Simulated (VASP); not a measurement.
# CuTe: electron bands

CuTe in the orthorhombic space group Pmmn, a = 3.155 Å, b = 4.092 Å and c = 6.956 Å. The bands below were computed with r²SCAN in VASP (10 × 7 × 5 k-points). Zero is the Fermi level.

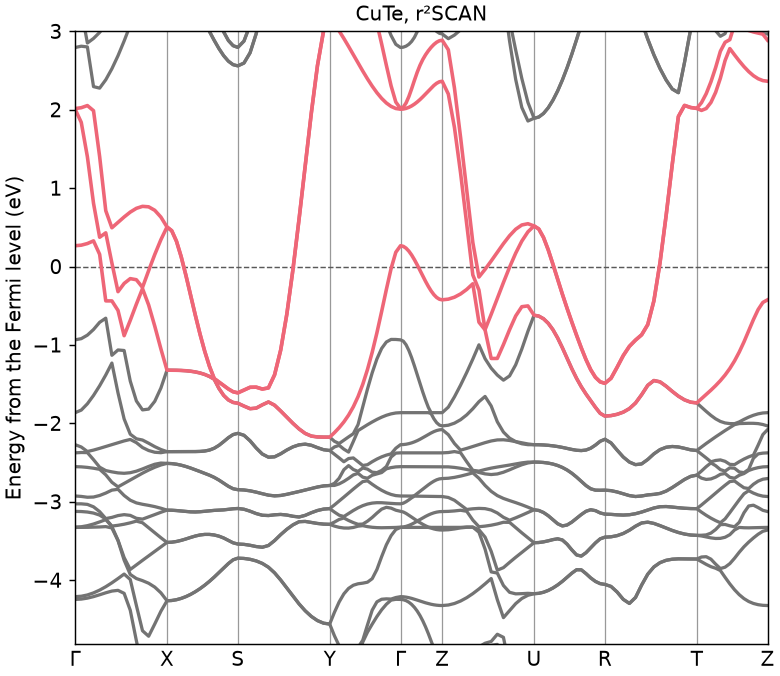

There is no gap: three bands pass through the Fermi level on the path. The lowest of them runs from −2.18 eV at Y to 0.33 eV between Γ and X (about 20 % of the way from Γ). Another, higher up, runs from −1.61 eV at S to 3.17 eV at Y. Spin–orbit coupling is left out; with Te in the crystal it would split and shift some of these bands, gaps included.

The run (VASP, SCF and bands, r2SCAN, CuTe, 4 atoms, k-mesh 10×7×5, cutoff 400 eV) took 3.2 min on 4 MPI ranks of Intel Xeon Platinum 8375C at 2.90GHz (Ice Lake), shared host.
